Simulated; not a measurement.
# Bands, cutoff and cost in G0W0 for WO3 (P6/mmm)

How do accuracy and time trade against each other in G0W0 on WO3 (P6/mmm)?

Program: an electronic-structure code. Level of theory: G0W0 on LDA, plane waves, PAW. Results are calculated unless marked as measured.

## Step 1: The structure

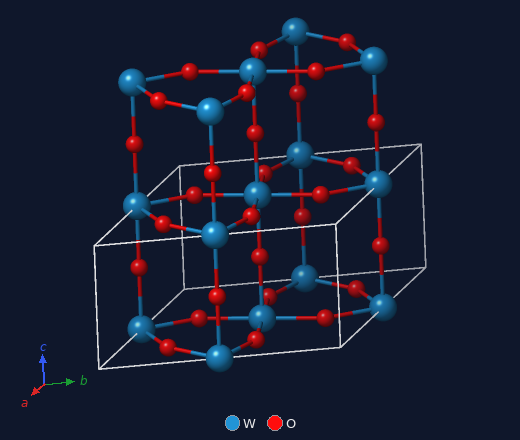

The starting structure, seen slightly off an axis (tungsten blue, oxygen red). 1×1×2 cells are drawn. Some periodic images of atoms are drawn too.

The cell and positions come from the Crystallography Open Database and are kept as given unless a step says otherwise. Spin-orbit coupling is left out unless a step names it. The default PAW set here is soft_2. Its files were made with PBE.

## Step 2: 162 empty bands, screening to 54 eV

Now the one-shot GW correction: screening in the RPA, then the self-energy of the levels asked for.

Input file input.yaml:

```yaml
crystal:
  lattice:
    - [7.298, 0.0, 0.0]
    - [-3.649, 6.3202533968, 0.0]
    - [0.0, 0.0, 3.899]
  atoms:
    - { symbol: W, position: [0.5, 0.0, 0.0] }
    - { symbol: W, position: [0.5, 0.5, 0.0] }
    - { symbol: W, position: [0.0, 0.5, 0.0] }
    - { symbol: O, position: [0.5, 0.0, 0.5] }
    - { symbol: O, position: [0.5, 0.5, 0.5] }
    - { symbol: O, position: [0.0, 0.5, 0.5] }
    - { symbol: O, position: [0.212, 0.424, 0.0] }
    - { symbol: O, position: [0.788, 0.212, 0.0] }
    - { symbol: O, position: [0.576, 0.788, 0.0] }
    - { symbol: O, position: [0.788, 0.576, 0.0] }
    - { symbol: O, position: [0.212, 0.788, 0.0] }
    - { symbol: O, position: [0.424, 0.212, 0.0] }
kpoints:
  mp_grid: { grid: [3, 3, 4] }
hamiltonian:
  xc: lda
scf:
  occupations: { method: fixed }
gw:
  n_empty_bands: 162
  ecut_chi: 54
  qp_bands: [v4, c4]
  qp_kpoints: band_edges
  screening: { model: contour_deformation }
```

On the command line:

```console
> dft run input.yaml --threads 3 --pin off --max-ram 92160MiB --backend cuda --events-out ev --progress --plain --runs-dir out --devices 1 --max-vram 13GiB
```

Numbers of over 12 decimals in the logs are rounded to 6 here.

Output:

```text
GPUs: using 1 of 1 available (devices: 1).
Engine: dft, x86_64-unknown-linux-gnu
Pseudopotentials: kind: paw
Pseudopotential: W, paw, valence charge 14, recommended cutoff 420 eV (normal), W.paw
Pseudopotential: O, paw, valence charge 6, recommended cutoff 420 eV (normal), O.paw
Functional definition: SPW92
  exchange = slater_x
  correlation = pw_c
device memory: the entry about to start is reckoned to put 3.2 GiB on a device that reports 51.7 GiB free (of which the cap on the GPU budget leaves the run 13.0 GiB)
GPU FFT provider: cuFFT
GPU libraries: cuBLAS 13.8.2, cuFFT 12.4.0, cuSOLVER 12.3.4
Crystal: 12 atoms, lattice volume = 179.842 Å³
Basis set: ecut = 420 eV, 3493 PW (Γ)
Bands: 60, of which v1, the nominal top of the filled ones, is band 48 counted from 1 (47 counted from 0)
Symmetry: 24 space group operations
Space group: P6/mmm (ITA 191), of the structure as read, at distance tolerance 5.6e-5 Å
k-points: 9 of 36
Non-local potential: W, projectors of the file, l = 0: 3, l = 1: 2, l = 2: 2, l = 3: 1
Non-local potential: O, projectors of the file, l = 0: 2, l = 1: 2, l = 2: 1
PAW form: soft (Blöchl's): semilocal exchange-correlation on the pseudo side does not see the compensation charge
PAW frozen core: W, regenerated for the run's functional, and the local potential with it (the file was generated under x = pbe(κ = 0.804, μ = 0.219515), c = pbe(β = 0.066725))
PAW frozen core: O, regenerated for the run's functional, and the local potential with it (the file was generated under x = pbe(κ = 0.804, μ = 0.219515), c = pbe(β = 0.066725))
PAW one-centre angular grid: W, 590 points (default); XC on 64 Gauss nodes
PAW one-centre angular grid: O, 110 points (default); XC on 64 Gauss nodes
Initial density: superposition of atomic densities (neutral atoms: chi_scale 0, normalization atom), corrected by the library's trained network
Initial wavefunctions: pseudopotential atomic-orbital guess
GPU buffer pool allocated for 67500 grid points (all kernels)
GPU transforms: local potential and band sums: pruned to the plane-wave sphere, on 50×50×27
Functional: x = slater, c = lda
SCF iter   1: F=—  HF=-35389.625902 eV  |F-HF|=—  |Δ(HF+E_count)|=         —  Δρ=1.92e-2  dr2=6.55e-1  ethr=1.77e-3  ⟨swp⟩=4.6  Hψ=1904  notcnv=0  defer=76
preconditioner: auto → Resta (q_TF=auto, 2.457 Å⁻¹)  ε∞=5.6  [insulator: Δε(μ)=0.172 eV  Ē_g=10.976 eV  n_scr=44 (ndim 8)  ℏωp=23.5 eV  f_vac=0.258  ε∞_Penn≈5.6  vacuum switching on, ρ_ref=8.7e-3 e/Å³]
SCF iter   2: F=—  HF=-35389.510705 eV  |F-HF|=—  |Δ(HF+E_count)|=   1.15e-1  Δρ=8.17e-3  dr2=9.84e-2  ethr=6.82e-4  ⟨swp⟩=2.0  Hψ=898  notcnv=0  defer=77
SCF iter   3: F=—  HF=-35389.490819 eV  |F-HF|=—  |Δ(HF+E_count)|=   1.99e-2  Δρ=2.22e-3  dr2=5.93e-3  ethr=1.02e-4  ⟨swp⟩=2.0  Hψ=786  notcnv=0  defer=84
SCF iter   4: F=—  HF=-35389.489520 eV  |F-HF|=—  |Δ(HF+E_count)|=   1.30e-3  Δρ=7.29e-4  dr2=9.12e-4  ethr=6.18e-6  ⟨swp⟩=2.8  Hψ=920  notcnv=0  defer=86
SCF iter   5: F=—  HF=-35389.489394 eV  |F-HF|=—  |Δ(HF+E_count)|=   1.27e-4  Δρ=2.82e-4  dr2=1.43e-4  ethr=9.50e-7  ⟨swp⟩=2.0  Hψ=774  notcnv=0  defer=59
SCF iter   6: F=—  HF=-35389.489409 eV  |F-HF|=—  |Δ(HF+E_count)|=   1.55e-5  Δρ=8.24e-5  dr2=2.25e-5  ethr=1.49e-7  ⟨swp⟩=2.0  Hψ=772  notcnv=0  defer=31
SCF iter   7: F=—  HF=-35389.489410 eV  |F-HF|=—  |Δ(HF+E_count)|=   4.54e-7  Δρ=3.96e-5  dr2=4.68e-6  ethr=2.35e-8  ⟨swp⟩=1.1  Hψ=510  notcnv=0  defer=31
SCF iter   8: F=-35389.489410 eV  HF=-35389.489410 eV  |F-HF|=1.26e-8  |Δ(HF+E_count)|=   1.48e-7  Δρ=4.53e-6  dr2=3.26e-8  ethr=1.04e-10  ⟨swp⟩=11.0  Hψ=2182  notcnv=0
SCF 1 converged in 8 iterations: F = -35389.489410 eV  dr2 = 3.26e-8
  greatest PAW one-centre occupation: 1.000 electrons in one spin orbital (limit 2), on the W atom at site 2 (counted from 0), in its partial waves of l = 0
device memory: the entry about to start is reckoned to put 4.1 GiB on a device that reports 53.9 GiB free (of which the cap on the GPU budget leaves the run 13.0 GiB)
NSCF: frozen V_eff on 9 k-points
the band table was solved once the SCF had ended and its energy, with any forces and stress, was formed, with the checks that follow a solve (2132 applications of the Hamiltonian). They found nothing against the state; the energy, forces and stress were not computed again (output.eigenvalues in the input reference)
device memory: the entry about to start is reckoned to put 4.1 GiB on a device that reports 56.1 GiB free (of which the cap on the GPU budget leaves the run 13.0 GiB)
NSCF: frozen V_eff on 9 k-points
G₀W₀ screening: q 1/9
[... further progress lines ...]
device memory: the entry about to start is reckoned to put 0.9 GiB on a device that reports 62.1 GiB free (of which the cap on the GPU budget leaves the run 13.0 GiB)
NSCF: frozen V_eff on 1 k-points
device memory: the entry about to start is reckoned to put 0.9 GiB on a device that reports 62.1 GiB free (of which the cap on the GPU budget leaves the run 13.0 GiB)
NSCF: frozen V_eff on 1 k-points
SCF converged after 8 iterations
Free energy (F): -35389.489410 eV
Harris-Foulkes:  -35389.489410 eV  (|F-HF|=1.26e-8)
Internal energy: -35389.489410 eV  (E = F + TS)
E sigma→0 (E₀):  -35389.489410 eV
Fermi energy:    4.634056 eV
--- Per-component energies (eV) ---
  E_band       = -1188.363067
  E_kinetic    = 2897.619434
  E_local      = -10065.552061  (includes V_loc(G=0)·N_el)
  E_nonlocal   = 457.154754
  E_hartree    = 3888.633762
  E_xc         = -1434.962258
  E_vxc        = -1539.081272  (∫ρ·V_xc dr)
  E_paw        = -26248.721022  (= ΣΔE_a)
  E_vpaw       = -715.792967  (= ΣTr[D̂ρ^β])
  E_aug_tail   = 0.022456  (compensation charges beyond the density's cutoff)
  E_ewald      = -4885.406227
  E_core_change = 1.721752  (= ΣΔE_core)
  E_smearing   = -0.000000  (= −TS)
  E_closure    = -0.000000  (closes the sum)
  Σ components = -35389.489410   (vs F -35389.489410, Δ=0.00e0)
--- Band table (eV; the first three rows and the last of 9) ---
  k-point 0: bands = [... 44 lower, 3.5494, 3.7067, 3.7507, 3.7507, 5.1227, 5.2414, 5.2414, 6.9968, ... 8 higher]
  k-point 1: bands = [... 44 lower, 3.3205, 3.9752, 4.0420, 4.0420, 7.0113, 7.0127, 7.0127, 7.0812, ... 8 higher]
  k-point 2: bands = [... 44 lower, 3.3301, 4.5570, 4.6341, 4.6341, 7.0254, 7.0254, 8.3539, 8.4029, ... 8 higher]
  k-point 8: bands = [... 44 lower, 3.7917, 4.3265, 4.4161, 4.4161, 7.0764, 8.5815, 8.5815, 8.5980, ... 8 higher]
--- G₀W₀: contour deformation, 8 samples at zero and on the imaginary axis and 1 off it, 36 q-points, 162 empty bands' worth ---
  eigenvalues of the whole cell's RPA ε∞ on this k-mesh (on a slab, of 1 + 4πα/V) = 8.6590, 8.6590, 15.9828; static W/v taken at q = 0 is 0.085283
  gw.qp_kpoints: band_edges: 7 of 9 stored k-points solved, in 1 pass; an edge of the gap read off the rows below is read off those points alone
    valence top: of the k-points left out ik 1 came nearest to being solved in a further pass, in band 47 (counted from 1, as in the quasiparticle table): it holds the edge there only if its correction is more favourable than any solved in that band by at least 0.592 eV; those differ by 0.084 eV
    conduction bottom: of the k-points left out ik 1 came nearest to being solved in a further pass, in band 50 (counted from 1, as in the quasiparticle table): it holds the edge there only if its correction is more favourable than any solved in that band by at least 1.879 eV; those differ by 0.095 eV
    ik  band        ε_KS         Σx   Σc(E_QP)       V_xc       Z   E_QP_lin       E_QP  E_QP is
     0    45      3.5494   -26.2911     4.7464   -21.8486  0.6962     3.8505     3.8533  root
     0    46      3.7067   -25.5067     4.9518   -20.8029  0.6730     3.9522     3.9547  root
     0    47      3.7507   -25.6592     4.9344   -20.9809  0.6765     4.0043     4.0067  root
     0    48      3.7507   -25.6592     4.9344   -20.9809  0.6765     4.0043     4.0067  root
     0    49      5.1227   -15.4874    -3.8311   -20.4688  0.7583     6.3279     6.2730  root
     0    50      5.2414   -15.5870    -3.9168   -20.6714  0.7570     6.4673     6.4090  root
     0    51      5.2414   -15.5870    -3.9168   -20.6714  0.7570     6.4673     6.4090  root
     0    52      6.9968   -17.4359    -3.7948   -22.4590  0.7336     8.3022     8.2252  root
     2    45      3.3301   -26.1422     4.9118   -21.4700  0.6913     3.5678     3.5697  root
     2    46      4.5570   -26.0535     5.0423   -21.3123  0.6840     4.8552     4.8580  root
     2    47      4.6341   -26.1789     5.0387   -21.4512  0.6840     4.9420     4.9450  root
     2    48      4.6341   -26.1789     5.0387   -21.4512  0.6840     4.9420     4.9450  root
     2    49      7.0254   -17.4455    -3.8182   -22.4949  0.7329     8.3348     8.2567  root
     2    50      7.0254   -17.4455    -3.8182   -22.4949  0.7329     8.3348     8.2567  root
     2    51      8.3539   -17.5179    -4.3569   -23.0780  0.6943     9.6515     9.5570  root
     2    52      8.4029   -17.5301    -4.4230   -23.1612  0.6938     9.7066     9.6109  root
     3    45      3.4607   -26.0360     4.7747   -21.5487  0.6898     3.7451     3.7480  root
     3    46      3.6690   -25.4837     4.9960   -20.7334  0.6764     3.9126     3.9147  root
     3    47      3.6751   -25.7727     4.9008   -21.1288  0.6852     3.9297     3.9319  root
     3    48      3.7457   -25.4479     4.9500   -20.7471  0.6731     3.9925     3.9949  root
     3    49      5.2004   -15.5564    -3.8835   -20.6012  0.7574     6.4187     6.3617  root
     3    50      6.3518   -16.7052    -3.5617   -21.4132  0.7355     7.5599     7.4982  root
     3    51      6.3856   -16.7798    -3.5352   -21.4603  0.7338     7.5925     7.5308  root
     3    52      7.2145   -17.2081    -3.7912   -22.2101  0.7286     8.5012     8.4253  root
[...]
8    45      3.7917   -25.3537     4.9653   -20.6411  0.6760     4.0422     4.0444  root
     8    46      4.3265   -25.8299     5.0236   -21.0856  0.6811     4.6032     4.6058  root
     8    47      4.4161   -25.9544     5.0200   -21.2278  0.6825     4.7069     4.7096  root
     8    48      4.4161   -25.9544     5.0200   -21.2278  0.6825     4.7069     4.7096  root
     8    49      7.0764   -16.4449    -3.9969   -21.6459  0.7348     8.3540     8.2806  root
     8    50      8.5815   -16.9779    -4.6803   -22.8567  0.6907     9.8725     9.7801  root
     8    51      8.5815   -16.9779    -4.6803   -22.8567  0.6907     9.8725     9.7801  root
     8    52      8.5980   -16.9806    -4.8536   -23.0672  0.6956     9.9289     9.8309  root
```

It took 18 s on 1 × NVIDIA H100 80GB HBM3 (shared by 6 runs) with 3 threads of AMD EPYC 7R13 (Zen 3), shared host; peak memory 1.2 GiB.

This step gave:

```
bands summed                                 : 210
RPA ε∞ on this mesh (eigenvalues)            : 8.659, 8.659, 15.98
plane waves in the screening matrix          : 155
q-points in the mesh                         : 36
G0W0 gap on the mesh                         : 1.328 eV
k of the valence top                         : 0, 0, -0.5
k of the conduction bottom                   : 0, 0, 0
starting gap on the mesh                     : 0.4886 eV
Z at the valence top                         : 0.6840
Z at the conduction bottom                   : 0.7583
least direct G0W0 gap on the computed points : 2.266 eV
```

The gap on the mesh goes from 0.49 eV to 1.33 eV, a correction of +0.84 eV. Between the two edge states, bare exchange in place of the xc potential would open the gap by 9.71 eV, and correlation takes back 8.87 eV.

## Step 3: 458 empty bands, screening to 108 eV

Bands and screening cutoff are moved together, since each hides the error of the other.

input.yaml, as its differences from that of step 2:

```diff
@@ -25,4 +25,4 @@
 gw:
-  n_empty_bands: 162
-  ecut_chi: 54
+  n_empty_bands: 458
+  ecut_chi: 108
   qp_bands: [v4, c4]
```

Output:

```text
GPUs: using 1 of 1 available (devices: 1).
[...]
GPU FFT provider: cuFFT
GPU libraries: cuBLAS 13.8.2, cuFFT 12.4.0, cuSOLVER 12.3.4
Crystal: 12 atoms, lattice volume = 179.842 Å³
Basis set: ecut = 420 eV, 3493 PW (Γ)
Bands: 60, of which v1, the nominal top of the filled ones, is band 48 counted from 1 (47 counted from 0)
Symmetry: 24 space group operations
[...]
k-points: 9 of 36
[...]
GPU buffer pool allocated for 67500 grid points (all kernels)
[...]
SCF iter   1: F=—  HF=-35389.625902 eV  |F-HF|=—  |Δ(HF+E_count)|=         —  Δρ=1.92e-2  dr2=6.55e-1  ethr=1.77e-3  ⟨swp⟩=4.6  Hψ=1904  notcnv=0  defer=76
[...]
SCF iter   8: F=-35389.489410 eV  HF=-35389.489410 eV  |F-HF|=1.26e-8  |Δ(HF+E_count)|=   1.48e-7  Δρ=4.53e-6  dr2=3.26e-8  ethr=1.04e-10  ⟨swp⟩=11.0  Hψ=2182  notcnv=0
SCF 1 converged in 8 iterations: F = -35389.489410 eV  dr2 = 3.26e-8
[...]
NSCF: frozen V_eff on 9 k-points
[...]
G₀W₀ screening: q 1/9
[... further progress lines ...]
[...]
SCF converged after 8 iterations
Free energy (F): -35389.489410 eV
[...]
Internal energy: -35389.489410 eV  (E = F + TS)
E sigma→0 (E₀):  -35389.489410 eV
Fermi energy:    4.634056 eV
[...]
--- Band table (eV; the first three rows and the last of 9) ---
  k-point 0: bands = [... 44 lower, 3.5494, 3.7067, 3.7507, 3.7507, 5.1227, 5.2414, 5.2414, 6.9968, ... 8 higher]
  k-point 1: bands = [... 44 lower, 3.3205, 3.9752, 4.0420, 4.0420, 7.0113, 7.0127, 7.0127, 7.0812, ... 8 higher]
  k-point 2: bands = [... 44 lower, 3.3301, 4.5570, 4.6341, 4.6341, 7.0254, 7.0254, 8.3539, 8.4029, ... 8 higher]
  k-point 8: bands = [... 44 lower, 3.7917, 4.3265, 4.4161, 4.4161, 7.0764, 8.5815, 8.5815, 8.5980, ... 8 higher]
[...]
bands read: the sum over 506 bands ends inside a degenerate multiplet in 3 slots, whose members it reads at an even weight; the widest, k=0: bands 506 to 507 (counted from 1) at 1/2 each
[...]
0    45      3.5494   -26.2911     4.4759   -21.8486  0.6890     3.5828     3.5828  root
     0    46      3.7067   -25.5067     4.7414   -20.8029  0.6648     3.7442     3.7443  root
     0    47      3.7507   -25.6592     4.7189   -20.9809  0.6686     3.7912     3.7913  root
     0    48      3.7507   -25.6592     4.7189   -20.9809  0.6686     3.7912     3.7913  root
     0    49      5.1227   -15.4874    -4.1712   -20.4688  0.7525     5.9537     5.9329  root
     0    50      5.2414   -15.5870    -4.2612   -20.6714  0.7512     6.0866     6.0646  root
     0    51      5.2414   -15.5870    -4.2612   -20.6714  0.7512     6.0866     6.0646  root
     0    52      6.9968   -17.4359    -4.1011   -22.4590  0.7264     7.9520     7.9189  root
[...]
8    49      7.0764   -16.4449    -4.3104   -21.6459  0.7279     7.9982     7.9670  root
     8    50      8.5815   -16.9779    -4.9970   -22.8567  0.6823     9.5042     9.4633  root
     8    51      8.5815   -16.9779    -4.9970   -22.8567  0.6823     9.5042     9.4633  root
     8    52      8.5980   -16.9806    -5.1622   -23.0672  0.6883     9.5678     9.5225  root
```

Elapsed: 25 s, on 1 × NVIDIA H100 80GB HBM3 (shared by 6 runs) with 3 threads; peak memory 1.7 GiB; 38 s of CPU time.

This step gave:

```
bands summed                                 : 506
RPA ε∞ on this mesh (eigenvalues)            : 8.593, 8.593, 15.90
plane waves in the screening matrix          : 451
q-points in the mesh                         : 36
G0W0 gap on the mesh                         : 1.219 eV
k of the valence top                         : 0, 0, -0.5
k of the conduction bottom                   : 0, 0, 0
starting gap on the mesh                     : 0.4886 eV
Z at the valence top                         : 0.6748
Z at the conduction bottom                   : 0.7525
least direct G0W0 gap on the computed points : 2.142 eV
```

Against the run with 3×3×4 mesh, 162 empty bands, screening to 54 eV, the gap moves by −0.11 eV.

## Step 4: 986 empty bands, screening to 180 eV

input.yaml, as its differences from that of step 3:

```diff
@@ -25,4 +25,4 @@
 gw:
-  n_empty_bands: 458
-  ecut_chi: 108
+  n_empty_bands: 986
+  ecut_chi: 180.0
   qp_bands: [v4, c4]
```

Output:

```text
GPUs: using 1 of 1 available (devices: 1).
[...]
GPU FFT provider: cuFFT
GPU libraries: cuBLAS 13.8.2, cuFFT 12.4.0, cuSOLVER 12.3.4
Crystal: 12 atoms, lattice volume = 179.842 Å³
Basis set: ecut = 420 eV, 3493 PW (Γ)
Bands: 60, of which v1, the nominal top of the filled ones, is band 48 counted from 1 (47 counted from 0)
Symmetry: 24 space group operations
[...]
k-points: 9 of 36
[...]
0    52      6.9968   -17.4359    -4.3115   -22.4590  0.7224     7.7258     7.7084  root
[...]
8    49      7.0764   -16.4449    -4.5137   -21.6459  0.7243     7.7804     7.7637  root
     8    50      8.5815   -16.9779    -5.2093   -22.8567  0.6775     9.2727     9.2511  root
     8    51      8.5815   -16.9779    -5.2093   -22.8567  0.6775     9.2727     9.2511  root
     8    52      8.5980   -16.9806    -5.3774   -23.0672  0.6841     9.3317     9.3073  root
[key lines of the parts left out:]
SCF converged after 8 iterations
Free energy (F): -35389.489410 eV
Fermi energy:    4.634056 eV
```

The job ended after 72 s (1 × NVIDIA H100 80GB HBM3 (shared by 6 runs) with 3 threads; peak memory 3.2 GiB; 2 min of CPU time).

This step gave:

| Property | Result |
| --- | --- |
| bands summed | 1034 |
| RPA ε∞ on this mesh (eigenvalues) | 8.556, 8.556, 15.86 |
| plane waves in the screening matrix | 975 |
| G0W0 gap on the mesh | 1.274 eV |
| k of the valence top | 0, 0, -0.5 |
| k of the conduction bottom | 0, 0, 0 |
| starting gap on the mesh | 0.4886 eV |
| least direct G0W0 gap on the computed points | 2.184 eV |

Against the run with 3×3×4 mesh, 458 empty bands, screening to 108 eV, the gap moves by +0.05 eV.

## Step 5: Changing the frequency model: 3×3×4 mesh, 986 empty bands, screening to 180 eV, plasmon pole

A plasmon pole stands in for the full frequency dependence of the screening; this run shows what that costs in accuracy.

input.yaml, as its differences from that of step 4:

```diff
@@ -29,2 +29,2 @@
   qp_kpoints: band_edges
-  screening: { model: contour_deformation }
+  screening: { model: godby_needs }
```

Output:

```text
GPUs: using 1 of 1 available (devices: 1).
[...]
GPU FFT provider: cuFFT
GPU libraries: cuBLAS 13.8.2, cuFFT 12.4.0, cuSOLVER 12.3.4
Crystal: 12 atoms, lattice volume = 179.842 Å³
Basis set: ecut = 420 eV, 3493 PW (Γ)
Bands: 60, of which v1, the nominal top of the filled ones, is band 48 counted from 1 (47 counted from 0)
Symmetry: 24 space group operations
[...]
k-points: 9 of 36
[...]
0    52      6.9968   -17.4359    -4.1378   -22.4590  0.7813     7.8859     7.8822  root
[...]
8    49      7.0764   -16.4449    -4.3432   -21.6459  0.7857     7.9384     7.9343  root
     8    50      8.5815   -16.9779    -4.9111   -22.8567  0.7780     9.5740     9.5493  root
     8    51      8.5815   -16.9779    -4.9111   -22.8567  0.7780     9.5740     9.5493  root
     8    52      8.5980   -16.9806    -5.0927   -23.0672  0.7710     9.6017     9.5919  root
[key lines of the parts left out:]
SCF converged after 8 iterations
Free energy (F): -35389.489410 eV
Fermi energy:    4.634056 eV
```

It took 57 s on 1 × NVIDIA H100 80GB HBM3 (shared by 6 runs) with 3 threads; peak memory 5.1 GiB; 1.9 min of CPU time.

Numbers from this step:

```yaml
bands_summed: 1034
plasmon_pole_fit_frequency: 27.13 eV
rpa_eps_infinity_on_this_mesh_eigenvalues: 8.556, 8.556, 15.86
plane_waves_in_the_screening_matrix: 975
g0w0_gap_on_the_mesh: 1.205 eV
k_of_the_valence_top: 0, 0, -0.5
k_of_the_conduction_bottom: 0, 0, 0
starting_gap_on_the_mesh: 0.4886 eV
least_direct_g0w0_gap_on_the_computed_points: 2.156 eV
```

Against the run with 3×3×4 mesh, 986 empty bands, screening to 180 eV, the gap moves by −0.07 eV.

(Continued in part 2 of 2.)

[Paths, hosts, dates, memory and timing lines, banners, echoed tables and standing remarks are left out of the program output.]

[Logs are printed without paths, hosts, clocks, repeated set-up lines and the standing remarks that a program may print on its own settings, such as how far it seeks lower states.]

[Runs of the session that timed out or met a known fault of the program may be left out.]

[Cells called generated may have been cut or substituted from an entry of the Crystallography Open Database or the Materials Project.]

[Hosts, paths, dates, database ids (printed as entryN), source tags and the programs' standing remarks are cut or masked in the printed files.]
